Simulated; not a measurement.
# PtF5: one candidate of a structure search, part 2 of 2

The task: take a trial cell of PtF5 to zero force and stress.

DFT PBE, scalar-relativistic, plane waves, PAW. Earlier steps stand in the parts before.

## 4. Full relaxation

The end of the coarse run is made exact in the group found at a tolerance of 0.06 Å and reduced to its primitive cell.

input.yaml reads:

```yaml
crystal:
  lattice:
    - [4.721092923, 0.0, 0.0]
    - [-2.3605464615, 4.088586405, 0.0]
    - [0.0, 0.0, 3.8070780668]
  atoms:
    - { symbol: Pt, position: [0.0, 0.0, 0.5] }
    - { symbol: F, position: [0.6666666667, 0.3333333333, 0.7616875674] }
    - { symbol: F, position: [0.0, 0.0, 0.0] }
    - { symbol: F, position: [0.6666666667, 0.3333333333, 0.2383124326] }
    - { symbol: F, position: [0.3333333333, 0.6666666667, 0.2383124326] }
    - { symbol: F, position: [0.3333333333, 0.6666666667, 0.7616875674] }
basis:
  ecutwfc: 420
kpoints:
  mp_grid: { grid: [9, 9, 10] }
hamiltonian:
  xc: pbe
scf:
  occupations: { method: gaussian, width: 0.1 }
output:
  forces: true
  stress: true
  eigenvalues: true
  write_density: true
  write_potential: true
  elf: true
  volumetric_format: npy
relax:
  adjacent_minimum: "off"
  f_tol: 0.01
  max_steps: 80
  cell: { stress_tol: 0.05 }
```

Launch:

```console
$ dft run input.yaml --threads 1 --pin off --max-ram 2048MiB --backend cpu --events-out ev --progress --plain --runs-dir out
```

Log:

```text
Warning: RAYON_NUM_THREADS=1 ignored (pool sized by the plan → 1); use --threads N
Engine: dft, x86_64-unknown-linux-gnu
Pseudopotentials: kind: paw
Pseudopotential: Pt, paw, valence charge 18, recommended cutoff 420 eV (normal), Pt.paw
Pseudopotential: F, paw, valence charge 7, recommended cutoff 420 eV (normal), F.paw
Functional definition: PBE
  parameter kappa = 0.804
  parameter beta = 0.06672455060314922
  exchange = pbe_x(kappa = kappa, mu = beta*pi^2/3)
  correlation = pbe_c(beta = beta)
Crystal: 6 atoms, lattice volume = 73.486 Å³
Basis set: ecut = 420 eV, 1423 PW (Γ), exchange–correlation on 64×64×54 points (8 copies of the dense FFT grid, shifted against one another)
Bands: 33, of which v1, the nominal top of the filled ones, is band 27 counted from 1 (26 counted from 0)
Symmetry: 24 space group operations
Space group: P6/mmm (ITA 191), of the structure as read, at distance tolerance 4.2e-5 Å
k-points: 72 of 810
Non-local potential: Pt, projectors of the file, l = 0: 3, l = 1: 2, l = 2: 2, l = 3: 1
Non-local potential: F, projectors of the file, l = 0: 2, l = 1: 2, l = 2: 1
PAW form: soft (Blöchl's): semilocal exchange-correlation on the pseudo side does not see the compensation charge
PAW one-centre angular grid: Pt, 590 points (default); XC on 64 Gauss nodes
PAW one-centre angular grid: F, 110 points (default); XC on 64 Gauss nodes
Initial density: superposition of atomic densities (neutral atoms: chi_scale 0, normalization atom), corrected by the library's trained network
Initial wavefunctions: pseudopotential atomic-orbital guess
Functional: x = pbe(κ = 0.804, μ = 0.2195149727645171), c = pbe(β = 0.06672455060314922)
SCF iter   1: F=—  HF=-16551.001728 eV  |F-HF|=—  |Δ(HF+E_count)|=         —  Δρ=2.74e-2  dr2=4.56e-1  ethr=1.77e-3  ⟨swp⟩=5.4  Hψ=9379  notcnv=0
preconditioner: auto → LDOS  [metal: Δε(μ)=0.005 eV  Ē_g=13.210 eV  σ=0.100 eV  W_gap=0.03  n_scr=20 (ndim 8)  ℏωp=29.1 eV  f_vac=0.038  D(μ)=5.43/eV (n_scr^D=70)  β→1.0]
SCF iter   2: F=—  HF=-16550.944300 eV  |F-HF|=—  |Δ(HF+E_count)|=   5.74e-2  Δρ=1.63e-2  dr2=1.42e-1  ethr=8.60e-4  ⟨swp⟩=2.0  Hψ=3301  notcnv=0  defer=73
SCF iter   3: F=—  HF=-16550.934348 eV  |F-HF|=—  |Δ(HF+E_count)|=   9.95e-3  Δρ=7.07e-3  dr2=4.07e-2  ethr=2.69e-4  ⟨swp⟩=2.4  Hψ=3165  notcnv=0  defer=73
SCF iter   4: F=—  HF=-16550.931421 eV  |F-HF|=—  |Δ(HF+E_count)|=   2.93e-3  Δρ=5.03e-3  dr2=1.87e-2  ethr=7.67e-5  ⟨swp⟩=1.0  Hψ=2303  notcnv=0  defer=73
SCF iter   5: F=—  HF=-16550.928622 eV  |F-HF|=—  |Δ(HF+E_count)|=   2.80e-3  Δρ=2.88e-3  dr2=6.02e-3  ethr=3.53e-5  ⟨swp⟩=1.9  Hψ=3127  notcnv=0  defer=73
SCF iter   6: F=—  HF=-16550.928183 eV  |F-HF|=—  |Δ(HF+E_count)|=   4.39e-4  Δρ=1.64e-3  dr2=2.43e-3  ethr=1.14e-5  ⟨swp⟩=1.0  Hψ=2953  notcnv=0  defer=72
SCF iter   7: F=—  HF=-16550.928057 eV  |F-HF|=—  |Δ(HF+E_count)|=   1.25e-4  Δρ=7.38e-4  dr2=4.54e-4  ethr=4.58e-6  ⟨swp⟩=1.0  Hψ=2304  notcnv=0  defer=72
SCF iter   8: F=—  HF=-16550.928016 eV  |F-HF|=—  |Δ(HF+E_count)|=   4.13e-5  Δρ=1.31e-4  dr2=1.09e-5  ethr=8.56e-7  ⟨swp⟩=1.0  Hψ=2304  notcnv=0  defer=72
SCF iter   9: F=—  HF=-16550.927482 eV  |F-HF|=—  |Δ(HF+E_count)|=   5.34e-4  Δρ=3.17e-5  dr2=2.20e-7  ethr=2.06e-8  ⟨swp⟩=2.0  Hψ=4135  notcnv=0  defer=72
SCF iter  10: F=-16550.927483 eV  HF=-16550.927483 eV  |F-HF|=9.29e-9  |Δ(HF+E_count)|=   1.67e-7  Δρ=1.10e-5  dr2=4.19e-8  ethr=1.89e-10  ⟨swp⟩=11.3  Hψ=14842  notcnv=0
SCF 1 converged in 10 iterations: F = -16550.927483 eV  dr2 = 4.19e-8
relax step   1: F+E_penalty+E_count = -16550.92748253 eV  Δ(F+E_penalty+E_count) = +0.000e0 eV  max|allowed force component| = 1.317e-1 eV/Å  Δτ_max = 0.0000 Å  P = +0.278 GPa  Ω = 73.486 Å³  (10 SCF iters, dr2 threshold 1.00e-7 eV, accepted)
Crystal: 6 atoms, lattice volume = 72.200 Å³
Basis set: ecut = 420 eV, 1387 PW (Γ), exchange–correlation on 64×64×54 points (8 copies of the dense FFT grid, shifted against one another)
Initial density: handed on by an earlier stage of this run
Initial wavefunctions: those handed on with the density
iter 1 solved again at ethr=5.60e-6 eV; its pass at ethr=3.10e-3 eV (dr2=2.97e-3 eV) is discarded
SCF iter   1: F=—  HF=-16550.942342 eV  |F-HF|=—  |Δ(HF+E_count)|=         —  Δρ=2.70e-3  dr2=2.79e-3  ethr=5.60e-6  ⟨swp⟩=1.9  Hψ=10799  notcnv=0
preconditioner: auto → LDOS  [metal: Δε(μ)=0.004 eV  Ē_g=13.304 eV  σ=0.100 eV  W_gap=0.02  n_scr=20 (ndim 8)  ℏωp=29.3 eV  f_vac=0.027  D(μ)=7.17/eV (n_scr^D=82)  β→1.0]
SCF iter   2: F=—  HF=-16550.942377 eV  |F-HF|=—  |Δ(HF+E_count)|=   3.47e-5  Δρ=9.12e-4  dr2=3.47e-4  ethr=5.26e-6  ⟨swp⟩=2.3  Hψ=4020  notcnv=0
SCF iter   3: F=—  HF=-16550.941757 eV  |F-HF|=—  |Δ(HF+E_count)|=   6.20e-4  Δρ=3.53e-4  dr2=6.82e-5  ethr=6.54e-7  ⟨swp⟩=2.0  Hψ=4138  notcnv=0
SCF iter   4: F=—  HF=-16550.941751 eV  |F-HF|=—  |Δ(HF+E_count)|=   6.09e-6  Δρ=1.50e-4  dr2=1.38e-5  ethr=1.29e-7  ⟨swp⟩=1.0  Hψ=2376  notcnv=0
SCF iter   5: F=—  HF=-16550.941750 eV  |F-HF|=—  |Δ(HF+E_count)|=   1.02e-6  Δρ=8.55e-5  dr2=4.03e-6  ethr=2.60e-8  ⟨swp⟩=1.0  Hψ=2376  notcnv=0
SCF iter   6: F=—  HF=-16550.941749 eV  |F-HF|=—  |Δ(HF+E_count)|=   2.99e-7  Δρ=6.01e-5  dr2=2.76e-6  ethr=7.60e-9  ⟨swp⟩=1.0  Hψ=2376  notcnv=0
SCF iter   7: F=-16550.941749 eV  HF=-16550.941749 eV  |F-HF|=1.66e-7  |Δ(HF+E_count)|=   4.38e-7  Δρ=1.43e-5  dr2=1.92e-7  ethr=1.13e-9  ⟨swp⟩=6.7  Hψ=14935  notcnv=0
SCF 2 converged in 7 iterations: F = -16550.941749 eV  dr2 = 1.92e-7
relax step   2: F+E_penalty+E_count = -16550.94174861 eV  Δ(F+E_penalty+E_count) = -1.427e-2 eV  max|allowed force component| = 1.252e-1 eV/Å  Δτ_max = 0.0019 Å  P = +0.747 GPa  Ω = 72.200 Å³  energy of the carried Pulay correction = +7.143e-3 eV  (7 SCF iters, dr2 threshold 6.00e-7 eV, accepted)
Crystal: 6 atoms, lattice volume = 72.124 Å³
iter 1 solved again at ethr=5.29e-5 eV; its pass at ethr=3.10e-3 eV (dr2=2.80e-2 eV) is discarded
SCF iter   1: F=—  HF=-16550.949013 eV  |F-HF|=—  |Δ(HF+E_count)|=         —  Δρ=6.47e-3  dr2=2.79e-2  ethr=5.29e-5  ⟨swp⟩=1.0  Hψ=10532  notcnv=0
preconditioner: auto → LDOS  [metal: Δε(μ)=0.011 eV  Ē_g=13.276 eV  σ=0.100 eV  W_gap=0.06  n_scr=20 (ndim 8)  ℏωp=29.3 eV  f_vac=0.029  D(μ)=8.49/eV (n_scr^D=130)  β→1.0]
SCF iter   2: F=—  HF=-16550.947714 eV  |F-HF|=—  |Δ(HF+E_count)|=   1.30e-3  Δρ=2.94e-3  dr2=5.33e-3  ethr=5.26e-5  ⟨swp⟩=1.0  Hψ=2376  notcnv=0
SCF iter   3: F=—  HF=-16550.947530 eV  |F-HF|=—  |Δ(HF+E_count)|=   1.84e-4  Δρ=1.88e-3  dr2=2.03e-3  ethr=1.01e-5  ⟨swp⟩=2.1  Hψ=4118  notcnv=0
SCF iter   4: F=—  HF=-16550.947277 eV  |F-HF|=—  |Δ(HF+E_count)|=   2.53e-4  Δρ=9.47e-4  dr2=6.51e-4  ethr=3.83e-6  ⟨swp⟩=1.0  Hψ=2376  notcnv=0
SCF iter   5: F=—  HF=-16550.947231 eV  |F-HF|=—  |Δ(HF+E_count)|=   4.57e-5  Δρ=6.42e-4  dr2=2.97e-4  ethr=1.23e-6  ⟨swp⟩=1.0  Hψ=2376  notcnv=0
SCF iter   6: F=—  HF=-16550.946673 eV  |F-HF|=—  |Δ(HF+E_count)|=   5.58e-4  Δρ=4.02e-4  dr2=1.14e-4  ethr=5.60e-7  ⟨swp⟩=1.1  Hψ=2380  notcnv=0
SCF iter   7: F=—  HF=-16550.946656 eV  |F-HF|=—  |Δ(HF+E_count)|=   1.69e-5  Δρ=9.23e-5  dr2=4.91e-6  ethr=2.16e-7  ⟨swp⟩=2.2  Hψ=3198  notcnv=0
SCF iter   8: F=-16550.946656 eV  HF=-16550.946656 eV  |F-HF|=1.02e-8  |Δ(HF+E_count)|=   1.39e-7  Δρ=1.13e-5  dr2=5.40e-8  ethr=1.13e-9  ⟨swp⟩=6.9  Hψ=15305  notcnv=0
SCF 3 converged in 8 iterations: F = -16550.946656 eV  dr2 = 5.40e-8
relax step   3: F+E_penalty+E_count = -16550.94665641 eV  Δ(F+E_penalty+E_count) = -4.908e-3 eV  max|allowed force component| = 5.796e-2 eV/Å  Δτ_max = 0.0066 Å  P = +0.030 GPa  Ω = 72.124 Å³  energy of the carried Pulay correction = +7.566e-3 eV  (8 SCF iters, dr2 threshold 6.00e-7 eV, accepted)
[... 12 lines left out ...]
relax step   4: F+E_penalty+E_count = -16550.94786779 eV  Δ(F+E_penalty+E_count) = -1.211e-3 eV  max|allowed force component| = 1.110e-2 eV/Å  Δτ_max = 0.0057 Å  P = +0.001 GPa  Ω = 72.047 Å³  energy of the carried Pulay correction = +8.002e-3 eV  (8 SCF iters, dr2 threshold 2.10e-7 eV, accepted)
[... 12 lines left out ...]
relax step   5: F+E_penalty+E_count = -16550.94781224 eV  Δ(F+E_penalty+E_count) = +5.555e-5 eV  max|allowed force component| = 2.064e-4 eV/Å  Δτ_max = 0.0013 Å  P = -0.001 GPa  Ω = 72.063 Å³  energy of the carried Pulay correction = +7.913e-3 eV  (8 SCF iters, dr2 threshold 7.70e-9 eV, accepted)
[... 12 lines left out ...]
relax step   6: F+E_penalty+E_count = -16550.93946326 eV  Δ(F+E_penalty+E_count) = +8.349e-3 eV  max|allowed force component| = 2.360e-4 eV/Å  Δτ_max = 0.0000 Å  P = -0.235 GPa  Ω = 72.063 Å³  stress off target by 3.14e-1 GPa  SCF on the basis re-selected at this cell (its energy is not comparable with the rows above)  (9 SCF iters)
[... 12 lines left out ...]
relax step   7: F+E_penalty+E_count = -16550.94180997 eV  Δ(F+E_penalty+E_count) = -2.347e-3 eV  max|allowed force component| = 2.062e-4 eV/Å  Δτ_max = 0.0005 Å  P = +0.049 GPa  Ω = 71.711 Å³  energy of the carried Pulay correction = +2.161e-3 eV  (7 SCF iters, dr2 threshold 2.46e-7 eV, accepted)
[... 11 lines left out ...]
relax step   8: F+E_penalty+E_count = -16550.94153861 eV  Δ(F+E_penalty+E_count) = +2.714e-4 eV  max|allowed force component| = 1.128e-5 eV/Å  Δτ_max = 0.0000 Å  P = +0.001 GPa  Ω = 71.759 Å³  energy of the carried Pulay correction = +1.883e-3 eV  (7 SCF iters, dr2 threshold 1.69e-8 eV, accepted)
iter 1 solved again at ethr=8.48e-8 eV; its pass at ethr=3.10e-3 eV (dr2=4.49e-5 eV) is discarded
SCF iter   1: F=—  HF=-16550.940071 eV  |F-HF|=—  |Δ(HF+E_count)|=         —  Δρ=7.39e-5  dr2=9.05e-7  ethr=8.48e-8  ⟨swp⟩=3.0  Hψ=14974  notcnv=0
preconditioner: auto → LDOS  [metal: Δε(μ)=0.005 eV  Ē_g=13.319 eV  σ=0.100 eV  W_gap=0.03  n_scr=20 (ndim 8)  ℏωp=29.4 eV  f_vac=0.028  D(μ)=8.22/eV (n_scr^D=130)  β→1.0]
SCF iter   2: F=—  HF=-16550.939574 eV  |F-HF|=—  |Δ(HF+E_count)|=   4.97e-4  Δρ=5.67e-5  dr2=1.39e-6  ethr=1.71e-9  ⟨swp⟩=2.7  Hψ=4372  notcnv=0
SCF iter   3: F=—  HF=-16550.939574 eV  |F-HF|=—  |Δ(HF+E_count)|=   7.97e-9  Δρ=2.09e-5  dr2=1.97e-7  ethr=1.71e-9  ⟨swp⟩=1.8  Hψ=3707  notcnv=0
SCF iter   4: F=—  HF=-16550.939574 eV  |F-HF|=—  |Δ(HF+E_count)|=   2.10e-8  Δρ=1.32e-5  dr2=9.94e-8  ethr=3.72e-10  ⟨swp⟩=1.0  Hψ=2376  notcnv=0
SCF iter   5: F=—  HF=-16550.939574 eV  |F-HF|=—  |Δ(HF+E_count)|=  6.29e-10  Δρ=4.24e-6  dr2=1.38e-8  ethr=1.88e-10  ⟨swp⟩=1.0  Hψ=2376  notcnv=0
SCF iter   6: F=—  HF=-16550.939574 eV  |F-HF|=—  |Δ(HF+E_count)|=  6.73e-10  Δρ=2.91e-6  dr2=7.68e-9  ethr=2.60e-11  ⟨swp⟩=1.0  Hψ=2376  notcnv=0
SCF iter   7: F=—  HF=-16550.939574 eV  |F-HF|=—  |Δ(HF+E_count)|=  8.33e-10  Δρ=1.61e-6  dr2=1.83e-9  ethr=1.45e-11  ⟨swp⟩=1.0  Hψ=2376  notcnv=0
SCF iter   8: F=—  HF=-16550.939574 eV  |F-HF|=—  |Δ(HF+E_count)|=  2.33e-10  Δρ=6.19e-7  dr2=2.72e-10  ethr=3.46e-12  ⟨swp⟩=1.0  Hψ=2379  notcnv=0
SCF iter   9: F=-16550.939574 eV  HF=-16550.939574 eV  |F-HF|=0.00e0  |Δ(HF+E_count)|=  2.91e-11  Δρ=8.36e-8  dr2=2.67e-12  ethr=1.00e-12  ⟨swp⟩=4.4  Hψ=10646  notcnv=0
SCF 9 converged in 9 iterations: F = -16550.939574 eV  dr2 = 2.67e-12
relax step   9: F+E_penalty+E_count = -16550.93957425 eV  Δ(F+E_penalty+E_count) = +1.964e-3 eV  max|allowed force component| = 6.310e-5 eV/Å  Δτ_max = 0.0000 Å  P = -0.024 GPa  Ω = 71.759 Å³  stress off target by 3.60e-2 GPa  SCF on the basis re-selected at this cell (its energy is not comparable with the rows above)  (9 SCF iters)
basis re-selected at this cell: Δ(F+E_penalty+E_count) = +1.964e-3 eV, ΔP = -0.025 GPa vs the last step (what re-selecting the basis moved, of the pressure what is left beyond the Pulay correction that the steps carried, after the strain that the cell walked since its last selection, with what the two solves' SCF thresholds leave and, on support functions, any second-order correction that the steps lacked; it is no measure of the basis error at this ecutwfc). This SCF's stress stands 3.60e-2 GPa from its target on what of the cell is left free (relax.cell.stress_tol is 5.00e-2 GPa) and its largest allowed force component is 6.31e-5 eV/Å (relax.f_tol is 1.00e-2 eV/Å): within both
SCF converged after 9 iterations
Free energy (F): -16550.939574 eV
Harris-Foulkes:  -16550.939574 eV  (|F-HF|=0.00e0)
Internal energy: -16550.898436 eV  (E = F + TS)
E sigma→0 (E₀):  -16550.919005 eV
Entropy (-TS):   -0.041138 eV (-6.856 meV/atom)
Fermi energy:    4.571087 eV
--- Per-component energies (eV) ---
  E_band       = -576.703778
  E_kinetic    = 1645.187608
  E_local      = -4857.815807  (includes V_loc(G=0)·N_el)
  E_nonlocal   = 571.710038
  E_hartree    = 1736.490237
  E_xc         = -648.867741
  E_vxc        = -798.233512  (∫ρ·V_xc dr)
  E_paw        = -10450.971810  (= ΣΔE_a)
  E_vpaw       = -610.542749  (= ΣTr[D̂ρ^β])
  E_aug_tail   = 0.010214  (compensation charges beyond the density's cutoff)
  E_ewald      = -4546.641176
  E_smearing   = -0.041138  (= −TS)
  E_closure    = 0.000000  (closes the sum)
  Σ components = -16550.939574   (vs F -16550.939574, Δ=0.00e0)
--- Forces (eV/Å), atoms counted from 1 ---
  atom   1  Pt     0.00000000     0.00000000     0.00000000
  atom   2  F      0.00000000     0.00000000    -0.00006310
  atom   3  F      0.00000000     0.00000000     0.00000000
  atom   4  F      0.00000000     0.00000000     0.00006310
  atom   5  F     -0.00000000    -0.00000000     0.00006310
  atom   6  F     -0.00000000    -0.00000000    -0.00006310
  max |Σ_I F_I| component: 2.31e-17 eV/Å
--- Stress (GPa, compression-positive) ---
       -0.035984       0.000000      -0.000000
       -0.000000      -0.035984      -0.000000
       -0.000000      -0.000000      -0.001206
  P = ⅓ Tr σ = -0.0244 GPa (-0.244 kbar)
--- Band table (eV; the first three rows and the last of 72) ---
  k-point 0: bands = ["-93.0115", "-48.0799", "-46.8253", "-46.8253", "-19.9926", "-17.8197", "-17.3563", "-15.1308", "-14.8008", "-1.9313", "-1.3845", "-0.7872", "-0.4598", "-0.4598", "0.5438", "0.5438", "2.3715", "2.3715", "2.5756", "2.5756", "3.1814", "3.1814", "3.7672", "4.3156", "4.3156", "4.3291", "4.3291", "6.1339", "6.2155", "7.8476", "15.6915", "15.6915", "19.0271"]
  k-point 1: bands = ["-93.0115", "-48.0814", "-46.8253", "-46.8253", "-19.9422", "-17.7695", "-17.3083", "-15.2187", "-14.8817", "-2.3487", "-1.2046", "-0.6177", "-0.5807", "-0.5807", "0.5924", "0.5924", "2.3756", "2.3756", "2.7628", "2.7628", "3.0850", "3.0850", "3.9862", "4.2995", "4.2995", "4.3612", "4.3612", "5.9382", "6.0308", "8.1934", "15.6744", "15.6744", "17.9241"]
  k-point 2: bands = ["-93.0114", "-48.0853", "-46.8251", "-46.8251", "-19.8068", "-17.6217", "-17.1671", "-15.4633", "-15.1075", "-3.2684", "-0.8518", "-0.8518", "-0.6918", "-0.1313", "0.7358", "0.7358", "2.4566", "2.4566", "2.8329", "2.8329", "3.1071", "3.1071", "4.2920", "4.2920", "4.2985", "4.4298", "4.4298", "5.4737", "5.5050", "9.1290", "15.6241", "15.6241", "16.7753"]
  k-point 71: bands = ["-93.0114", "-48.0954", "-46.8249", "-46.8249", "-19.4065", "-16.6517", "-16.6517", "-16.2715", "-16.2715", "-5.1384", "-1.3906", "-1.3906", "1.1679", "1.6150", "2.1140", "2.1140", "2.3442", "2.3442", "2.5714", "2.5714", "2.7011", "2.7011", "3.1926", "3.3696", "4.0706", "4.0706", "4.7280", "4.7280", "5.8596", "12.7217", "14.7007", "14.7007", "16.6522"]
--- Relaxed structure (7 steps of the walk, 7 accepted, 2 SCFs on fresh bases) ---
  F+E_penalty+E_count = -16550.93957425 eV   max|allowed force component| = 6.310e-5 eV/Å   (the final SCF, on the basis selected at the relaxed cell)
  cell:  # Å, volume = 71.7585 Å³
    - [4.649470335186567, 1.4471801758250529e-34, 7.310540413422915e-19]
    - [-2.3247351675932837, 4.026559424413717, -3.655270206711453e-19]
    - [5.895202343639601e-19, 4.084509240910317e-34, 3.832974793425804]
  atoms:
    - { symbol: Pt, position: [1.3240768367662246e-34, 3.8109279558536713e-35, 0.5000000000000001] }
    - { symbol: F, position: [0.6666666666666666, 0.3333333333333333, 0.7575094492636765] }
    - { symbol: F, position: [1.1785298287706687e-34, 3.8109279558536713e-35, -4.7464317492392074e-20] }
    - { symbol: F, position: [0.6666666666666666, 0.3333333333333333, 0.24249055073632375] }
    - { symbol: F, position: [0.3333333333333333, 0.6666666666666666, 0.24249055073632375] }
    - { symbol: F, position: [0.3333333333333333, 0.6666666666666666, 0.7575094492636765] }
```

Wall time 62 s (1 thread of Intel Xeon Platinum 8488C (Sapphire Rapids), shared host); peak memory 0.49 GiB.

Relaxation path:

| step | E - E(step 1) (eV/cell) | largest force component (eV/Å) | pressure (GPa) | volume (Å³) |
| --- | --- | --- | --- | --- |
| 1 | 0.0000 | 0.1317 | 0.28 | 73.49 |
| 2 | -0.0143 | 0.1252 | 0.75 | 72.20 |
| 3 | -0.0192 | 0.0580 | 0.03 | 72.12 |
| 4 | -0.0204 | 0.0111 | 0.00 | 72.05 |
| 5 | -0.0203 | 0.0002 | 0.00 | 72.06 |
| 6 | -0.0120 | 0.0002 | -0.24 | 72.06 |
| 7 | -0.0143 | 0.0002 | 0.05 | 71.71 |
| 8 | -0.0141 | 0.0000 | 0.00 | 71.76 |
| 9 | -0.0121 | 0.0001 | -0.02 | 71.76 |

Step 1 is the start. Steps 6, 9 each repeat the geometry before them on a plane-wave basis chosen anew, so the energy can jump there without any move.

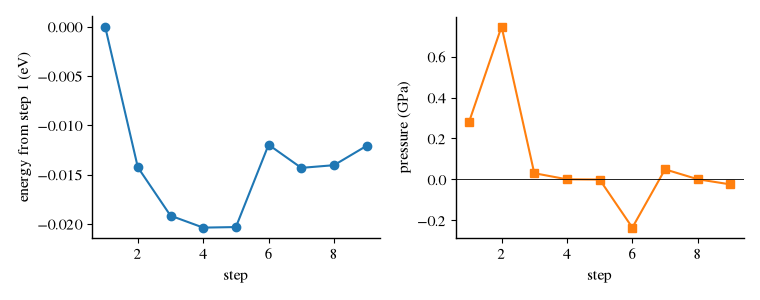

Energy and pressure along the relaxation.

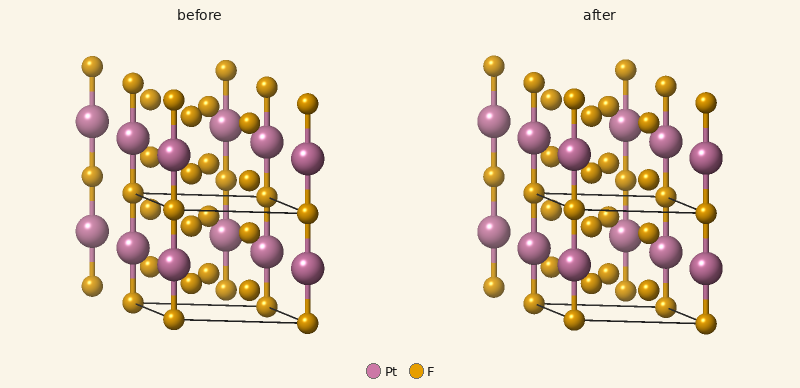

The structure before (left) and after (right) the relaxation, drawn at the same scale. The change is too small to see at this scale.

|  | before | after | change |
| --- | --- | --- | --- |
| a (Å) | 4.721 | 4.649 | -1.5 % |
| b (Å) | 4.721 | 4.649 | -1.5 % |
| c (Å) | 3.807 | 3.833 | +0.7 % |
| volume (Å³/atom) | 12.25 | 11.96 | -2.4 % |
| shortest distance (Å) | 1.815 | 1.859 | +2.4 % |
| space group (0.01 Å) | P6/mmm | P6/mmm | same |

The run keeps the 24 symmetry operations of the start, so it could not have lowered the symmetry.

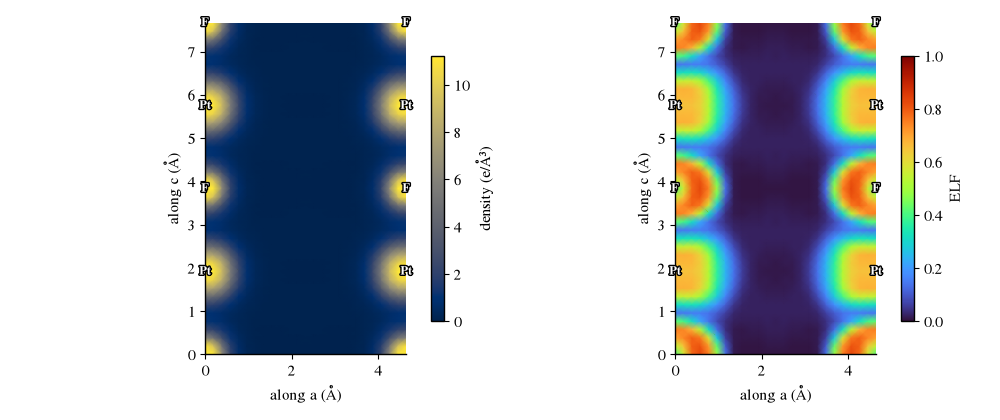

Density (left) and ELF (right) in a lattice plane of the grid's cell (edges 4.65 and 3.83 Å, at 0.000 of the third edge), which holds Pt and F. Only atoms in the plane are labelled; the density scale stops at 11.23 e/Å³. Both are smooth fields of the valence electrons: close to the nuclei they are not physical.

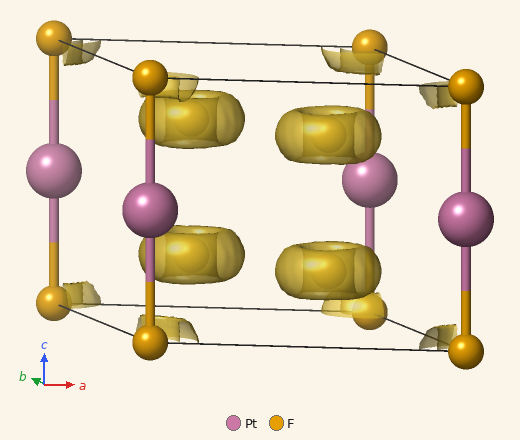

Surface of ELF = 0.80, drawn in one cell.

The highest ELF values outside the cores: 0.86 beside F, off the lines to its neighbours, 0.6 Å from F.

## 5. Summary of results

This closing draws on all 2 parts. Changes of volume or cell count from the first structure of part 1.

| quantity | value |
| --- | --- |
| symmetry at the end (tolerance 0.05 Å) | space group P6/mmm (No. 191) |
| conventional cell | a = 4.649 Å, b = 4.649 Å, c = 3.833 Å, α = 90.00°, β = 90.00°, γ = 120.00° |
| volume | 11.96 Å³/atom |
| energy over the elements (uncorrected; H, N, O, F and Cl as molecules) | +0.01 eV/atom |
| gap on the mesh | none (metal) |

The space group P6/mmm (No. 191) is kept, and the volume per atom shrinks by 6.4 % from the first guess. The formation energy of this structure is too near zero to say whether it is bound against the elements. No finished test with a distortion of lower symmetry is shown, so the end may be a saddle point. The runs treat Pt without spin-orbit coupling. Spin polarisation is off in the runs that give these values; a magnetic solution could lie lower.
